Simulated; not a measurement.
# Zr with a Zr vacancy: spectral function in the small cell's zone, part 2 of 2

Wanted: the spectral function A(k,E) of Zr with a Zr vacancy along the parent's path.

DFT, LDA, plane-wave PAW, default files, scalar-relativistic.

So far. Step 2 (The host crystal): At this lattice the functional leaves a pressure of -6.1 GPa, which narrows the bands against the functional's own equilibrium. Step 2 (The host crystal): The run ends at a pressure of -6.05 GPa.

### 4. Unfolding onto the small cell (continued)

Peaks of A(k,E) at the labelled points: for each region the eleven nearest the zero at most, each over 6 % of that point's highest, less those above the energy where the solved bands run out; weight and spread sum the levels within three half widths or 0.3 eV, so near peaks share levels. Peaks of the spectral function, the first 40 of 47 rows:

```
point  weight on  E (eV)  A (1/eV)  weight near the peak  rms spread of levels (eV)
    Γ      total   -5.36     6.161                 0.975                          0
    Γ      total   -2.78     5.642                 0.884                          0
    Γ      total   -0.02     1.242                  0.21                      0.035
    Γ      total    0.44     0.743                 0.462                      0.125
    Γ      total     0.7      2.81                 0.977                      0.121
    Γ      total    0.84     3.827                 1.664                      0.167
    Γ      total    1.12     6.955                 2.366                       0.16
    M      total   -1.42     0.621                 0.098                      0.074
    M      total   -0.38     0.579                 0.231                      0.123
    M      total   -0.22     1.109                 0.277                      0.117
    M      total    0.12     3.621                 0.941                      0.095
    M      total     0.2      2.72                 0.985                      0.115
    M      total    0.48     0.877                 1.323                       0.21
    M      total    0.66     3.726                 1.092                      0.104
    M      total    0.76     3.805                 1.356                      0.162
    M      total    1.06     2.796                 0.848                        0.1
    M      total    1.16     2.589                  0.85                        0.1
    K      total   -2.52     0.836                 0.151                      0.059
    K      total   -1.82      3.02                  0.95                      0.098
    K      total   -1.64     3.346                 0.944                      0.094
    K      total   -1.12     10.01                 2.514                      0.116
    K      total   -0.88     5.722                 2.589                      0.126
    K      total   -0.54     1.067                 0.305                      0.153
    K      total    0.36     5.538                 1.391                      0.094
    K      total     0.6     1.986                 1.459                      0.125
    K      total    0.94     2.496                 0.454                       0.06
    A      total    -3.8     6.504                 1.869                        0.1
    A      total    -3.6     5.898                 1.869                        0.1
    A      total   -0.08     3.398                 0.519                      0.038
    A      total    0.24     7.811                 1.319                      0.044
    A      total    0.66     3.618                 2.887                      0.092
    A      total    0.88     10.36                 2.861                      0.087
    L      total   -2.74      2.68                 1.734                      0.075
    L      total   -2.58      7.35                 1.853                      0.108
    L      total   -2.28     1.058                 1.042                      0.089
    L      total   -1.62      0.52                 0.143                      0.149
    L      total   -1.26     0.568                 0.088                      0.076
    L      total   -0.84     6.227                 1.542                       0.06
    L      total   -0.32     0.693                 0.137                      0.077
    L      total   -0.02     0.468                 0.135                      0.139
```

The DOS has structure finer than the step of the table below, so its rows give means over 2 eV, whole bins alone (the curve runs from -28.9 to 0.875 eV). Peaks (eV: height): total -26.4: 148; Zr 4d -0.6: 21.2, 0.6: 24.1; Zr 5s -26.9: 1.13, -2.7: 5.19, 0.5: 1.43; Zr 5p* -0.4: 1.07, 0.6: 1.37; Zr 4p -26.4: 147.

* holds the states left over by the projection beside any projected weight of its own. DOS against E, zero at the Fermi level; means over each step; values in states/eV/cell:

```
E (eV)  total   Zr 4d  Zr 5s  Zr 5p*  Zr 4p
   -26   40.5   0.326  0.218       0   39.9
   -24      0       0      0       0      0
   -22      0       0      0       0      0
   -20      0       0      0       0      0
   -18      0       0      0       0      0
   -16      0       0      0       0      0
   -14      0       0      0       0      0
   -12      0       0      0       0      0
   -10      0       0      0       0      0
    -8      0       0      0       0      0
    -6  0.108  7.2e-4  0.106  9.2e-4      0
    -4   2.61   0.346   2.19  0.0764      0
    -2   16.8    13.3   3.08   0.382      0
```

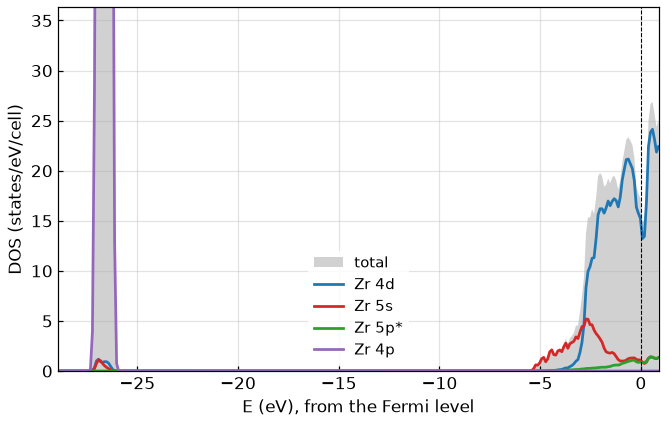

DOS, plotted against E. The peaks of deep states run off the scale.

Sums over each group's atoms; a table of it gives point samples, which can step over narrow peaks. The DOS of the group by E, zero at the Fermi level; 7 of 21 lines; values in states/eV:

```
E (eV)  Zr3: Zr 4d  Zr5: Zr 4d  Zr1: Zr 4d  Zr9: Zr 4d  Zr12: Zr 4d  Zr11: Zr 4d  Zr13: Zr 4d
  -7.5           0           0           0           0            0            0            0
  -5.0     0.00258     0.00167      6.5e-4     0.00116      0.00122      0.00117       2.6e-4
  -2.5        2.80        1.34        1.70        1.32         1.32         1.32        0.829
   0.0        4.16        2.03        1.75        2.01         2.16         1.98        0.602
```

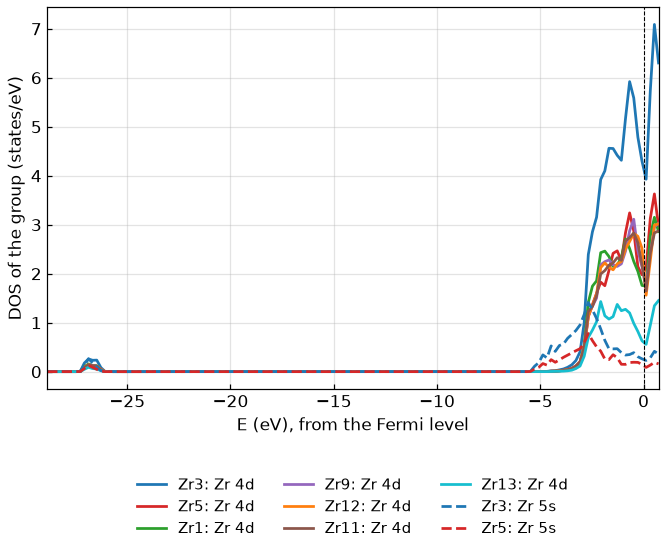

DOS of the group, plotted against E.

Simulated valence spectra by photon energy, shown to 13 eV, since a deeper line would dwarf them at some energies; the 100 % can be that line's tail at the edge; this run's widths, added to any smearing of the DOS itself: Gaussian 0.6 eV, Lorentzian 0.2 eV plus 0.08 an eV of depth. Intensity against binding energy, zero at the Fermi level; values in % of the maximum within 13 eV:

```
binding energy (eV)  21.2 eV  100 eV  150 eV  1486.7 eV  5950 eV
                  0     50.1    50.5    50.3       50.7     51.7
                  2     74.7    80.4    76.8       79.1     99.9
                  4     3.98    10.2    6.41       9.49     33.7
                  6    0.721    2.14    1.40       2.82     8.42
                  8    0.319    1.60   0.983       2.55     7.64
                 10    0.182    1.71   0.988       2.93     9.03
                 12        -    2.07    1.15       3.64     11.4
```

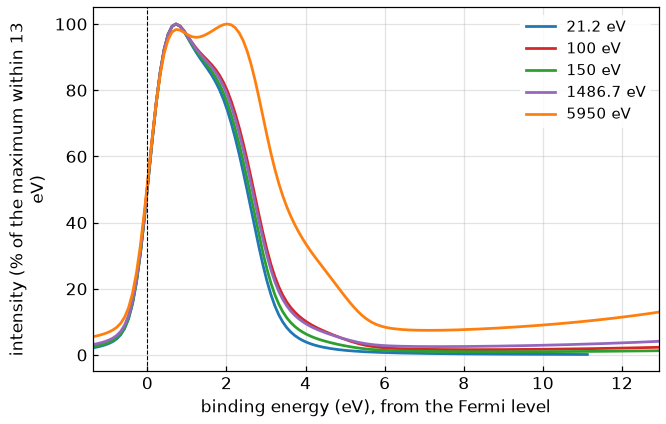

Intensity, plotted against binding energy.

Maxima picked by a test of local sharpness, so broad peaks and shoulders can be missing; peaks within 0.45 eV of a curve's cut are left out. Valence peaks, by row:

```
photon energy (eV)  binding energy (eV)  height (% of the maximum within 13 eV)  main shell  its share (%)
              21.2                  0.7                                     100       Zr 4d          99.86
               100                 26.6                                   279.9       Zr 4p          99.49
               100                  0.7                                     100       Zr 4d          95.31
               150                 26.6                                   148.5       Zr 4p          99.17
               150                  0.7                                     100       Zr 4d          98.09
              1487                 26.6                                   510.1       Zr 4p          99.74
              1487                  0.7                                     100       Zr 4d          95.54
              5950                 26.6                                    1627       Zr 4p          99.84
              5950                    2                                     100       Zr 4d          57.01
              5950                 0.75                                    98.4       Zr 4d           77.5
```

Shapes are the site's partial DOS without matrix elements, which overweights lines from ligand s bands. The intensity, Zr L-beta2 by emission energy less the core level's binding energy, zero at the Fermi level; read off at these points:

```
emission energy less the core level's binding energy (eV)  intensity, Zr L-beta2 (% of the unpolarised maximum)
                                                    -28.0                                                 0.955
                                                    -26.0                                                  1.19
                                                    -24.0                                                 0.592
                                                    -22.0                                                 0.417
                                                    -20.0                                                 0.401
                                                    -18.0                                                 0.450
                                                    -16.0                                                 0.551
                                                    -14.0                                                 0.719
                                                    -12.0                                                  1.00
                                                    -10.0                                                  1.51
                                                     -8.0                                                  2.58
                                                     -6.0                                                  5.46
                                                     -4.0                                                  18.6
                                                     -2.0                                                  83.9
                                                     -1.0                                                  99.8
                                                      0.0                                                  65.8
```

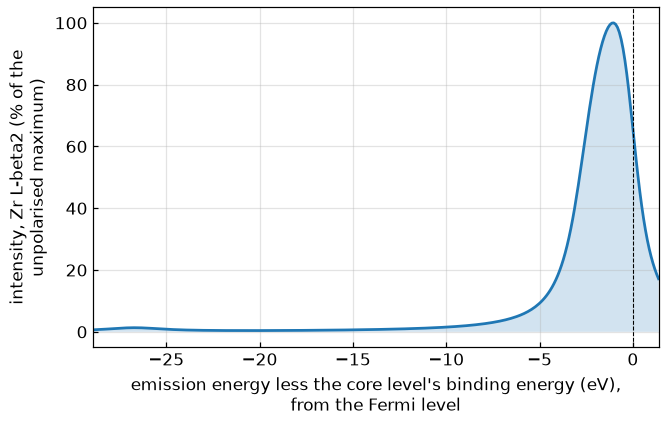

Intensity, Zr L-beta2, plotted against emission energy less the core level's binding energy.

Sums over each group's atoms; left-over states aren't shared out by site. Site centres, by row:

```
group  element  shell  occupied states  centre of occupied part (eV)  centre up to the window's top (eV)
  Zr1       Zr     5s            1.635                        -3.878                              -3.464
  Zr1       Zr     4p            11.81                        -26.54                              -26.54
  Zr1       Zr     4d              6.3                        -1.836                              -1.156
  Zr3       Zr     5s             3.34                        -3.656                              -3.292
  Zr3       Zr     4p            23.66                        -26.64                              -26.64
  Zr3       Zr     4d            12.49                        -1.706                              -1.015
  Zr5       Zr     5s            1.683                        -3.603                              -3.269
  Zr5       Zr     4p            11.83                        -26.64                              -26.64
  Zr5       Zr     4d            6.226                        -1.688                              -1.001
  Zr9       Zr     5s            1.655                        -3.707                              -3.403
  Zr9       Zr     4p            11.83                         -26.6                               -26.6
  Zr9       Zr     4d            6.295                        -1.702                              -1.048
 Zr11       Zr     5s            1.648                        -3.704                              -3.332
 Zr11       Zr     4p            11.83                        -26.58                              -26.58
 Zr11       Zr     4d            6.286                        -1.702                              -1.072
 Zr12       Zr     5s            1.655                        -3.682                              -3.338
 Zr12       Zr     4p            11.83                        -26.58                              -26.58
 Zr12       Zr     4d            6.306                        -1.691                              -1.059
 Zr13       Zr     5s           0.8054                        -3.951                              -3.599
 Zr13       Zr     4p            5.907                        -26.59                              -26.59
 Zr13       Zr     4d            3.122                        -1.902                              -1.243
```

Shapes are the site's partial DOS without matrix elements, which overweights lines from ligand s bands. Emission peaks, by row:

```
      line  energy (eV)  height (%)
Zr L-beta2        -1.05         100
```

The spectra weight each projected shell by its atomic cross section (Dirac–Hartree–Slater) and angular factor, for unpolarised light with the analyser at 54.7° from the beam. Broadening, on top of any smearing of the DOS itself: a Gaussian of 0.6 eV and a Lorentzian of 0.2 eV plus 0.08 times the binding energy (full widths), Fermi edge at 300 K. Curves are cut 10 eV under the photon energy, above any shell that the free atom's threshold puts out of reach, or at the lower edge of the window: 11.2 eV at 21.2 eV, 28.9 eV at 100 eV, 28.9 eV at 150 eV, 28.9 eV at 1486.7 eV and 28.9 eV at 5950 eV. A star in tables and legends marks shells that hold the states left over by the projection (0.6 % of the filled ones), a stand-in for orbitals that the files don't project on. Dipole terms alone, which is rough above 3 keV; no background, satellites or final-state effects.

How the area divides among the shells (%):

```
shell  21.2 eV  100 eV  150 eV  1486.7 eV  5950 eV
Zr 5s      0.2     2.8     1.7        1.3      2.7
Zr 4p      0.0    77.2    65.4       86.4     93.9
Zr 4d     99.8    19.9    32.9       12.3      3.3
```

Cross sections used, in Mb an electron:

```
shell  21.2 eV  100 eV  150 eV  1486.7 eV  5950 eV
Zr 5s    0.033   0.016  0.0092     2.2e-4   1.5e-5
Zr 4p        -   0.067   0.056     0.0024   8.2e-5
Zr 4d      5.5   0.029   0.047     5.6e-4   4.9e-6
```

States with weight above 0.08 nearest the zero at Γ of the zone, within the window kept, -5.4 to 1.2 eV (levels that the program groups as degenerate share a row):

```
E (eV)  weight, total
 -5.36           0.97
 -2.78           0.88
 -0.02           0.14
  0.70           0.35
  0.84           0.50
  1.10           0.77
  1.17           0.61
```

States with weight above 0.08 nearest the zero at M of the zone, within the window kept, -5.4 to 1.2 eV (levels that the program groups as degenerate share a row):

```
E (eV)  weight, total
 -1.98           0.43
 -1.80           0.34
 -1.75           0.10
 -0.23           0.10
  0.11           0.47
  0.21           0.28
  0.66           0.46
  0.76           0.43
  1.05           0.32
  1.17           0.32
```

States with weight above 0.08 nearest the zero at K of the zone, within the window kept, -5.4 to 1.2 eV (levels that the program groups as degenerate share a row):

```
E (eV)  weight, total
 -1.10           0.81
 -0.90           0.20
 -0.87           0.65
 -0.54           0.09
  0.34           0.65
  0.37           0.12
  0.39           0.09
  0.47           0.22
  0.60           0.22
  0.94           0.36
```

States with weight above 0.08 nearest the zero at A of the zone, within the window kept, -5.4 to 1.2 eV (levels that the program groups as degenerate share a row):

```
E (eV)  weight, total
 -0.09           0.08
 -0.09           0.42
  0.23           0.97
  0.23           0.19
  0.28           0.12
  0.65           0.11
  0.67           0.29
  0.83           0.88
  0.86           0.18
  0.88           0.41
```

The largest force component on a free atom is 0.012 eV/Å, so the atoms are at rest for these settings too. At the Fermi level the DOS is 16.59 states/eV a cell, and on the broadened curves Zr 4d holds 88 % of the total there.

### 5. Results

- least gap of the main run, on its meshes and path: under 0.05 eV or none
- weight of the stored levels near the edges (6 eV each way at most) held by levels of under half a state: 59 %, in 25.2 levels a point
- strongest listed peak within 13 eV of the zero, at 1486.7 eV: 0.7 eV binding, mostly Zr 4d
- strongest listed peak within 13 eV of the zero, at 21.2 eV: 0.7 eV binding, mostly Zr 4d
- Zr 4d centre of the filled part: -1.73 eV (3.1 states an atom)

In Zr with a Zr vacancy, 19 % of the unfolded weight of the stored levels near the edges (6 eV each way at most) lies in levels of weight 0.8 or more, which follow one band of the small cell, and 59 % in levels under 0.5 (counting the strongest levels, 40 or so a point); close or degenerate levels can share a band's weight without a visible splitting, and the cell has no clear gap on its mesh. At 21.2 eV the valence spectrum has its highest listed peak within 10.8 eV at 0.7 eV (Zr 4d). At 1486.7 eV the valence spectrum has its highest listed peak within 13 eV at 0.7 eV (Zr 4d), and the deeper Zr 4p line at 26.6 eV is higher still (without the spin–orbit splitting that a measurement shows). The shell named is the one with most of the intensity, cross sections included, not always the one with most states there. Point labels of the unfolded spectra are those of the small cell's ideal zone; band tables of other cells use their own zones, and a strained cell shifts the points a little. One cell of 15 atoms and one direction of each star were sampled; over many such cells the split levels would merge into broadened bands.

Wall times of the underlying runs (LDA, Zr, cutoff 420 eV), all on 2 threads of Arm Neoverse V1, shared host:

| run | atoms | k-mesh | wall time |
| --- | --- | --- | --- |
| SCF | 2 | 12×12×6 | 1.5 s |
| relaxation of atoms | 15 | 6×6×6 | 5 min |
| SCF, states at listed k-points and DOS | 15 | 6×6×6 | 6 min |

[Logs are printed without paths, hosts, clocks, repeated set-up lines and the standing remarks that a program may print on its own settings, such as how far it seeks lower states.]

[Hosts, paths, dates, database ids (printed as entryN), source tags and the programs' standing remarks are cut or masked in the printed files.]

[Maps of the electrostatic potential energy from the program leave out the sawtooth potential of an applied field or a dipole correction, so their vacuum need not be flat; work functions include it.]
